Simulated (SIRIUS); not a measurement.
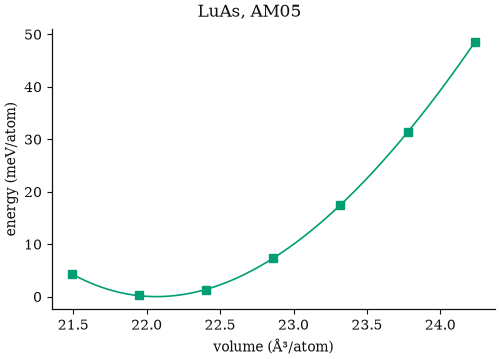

Plotted: energy against volume for LuAs, space group Fm-3m (No. 225).

Cell as given: a = 4.014 Å, b = 4.014 Å, c = 4.014 Å, α = 60.00°, β = 60.00°, γ = 60.00°; 2 atoms.

Method: all-electron LAPW DFT, no spin polarisation; energies at scaled volumes of the given cell, shape and fractions fixed, counted from the fit's minimum, third-order Birch-Murnaghan fit (SIRIUS 7.12.0). Level: AM05.

k mesh 8×8×8; occupations Fermi–Dirac; smearing width 0.05 eV; potentials all electron FP LAPW; program settings basis apw+lo standard, gk cutoff 3.51 1/bohr, pw cutoff 20 1/bohr.

Tabulate the plotted points.

```json
{"volume (Å³/atom)": "21.49", "energy (meV/atom)": "4.31"}
{"volume (Å³/atom)": "21.95", "energy (meV/atom)": "0.24"}
{"volume (Å³/atom)": "22.41", "energy (meV/atom)": "1.30"}
{"volume (Å³/atom)": "22.86", "energy (meV/atom)": "7.38"}
{"volume (Å³/atom)": "23.32", "energy (meV/atom)": "17.53"}
{"volume (Å³/atom)": "23.78", "energy (meV/atom)": "31.32"}
{"volume (Å³/atom)": "24.23", "energy (meV/atom)": "48.51"}
```

Timing: the AM05 equation of state behind this (2 atoms in its input) took 10 min (wall time) on one thread of Arm Neoverse V1. The host was shared with other jobs, which can slow a run.
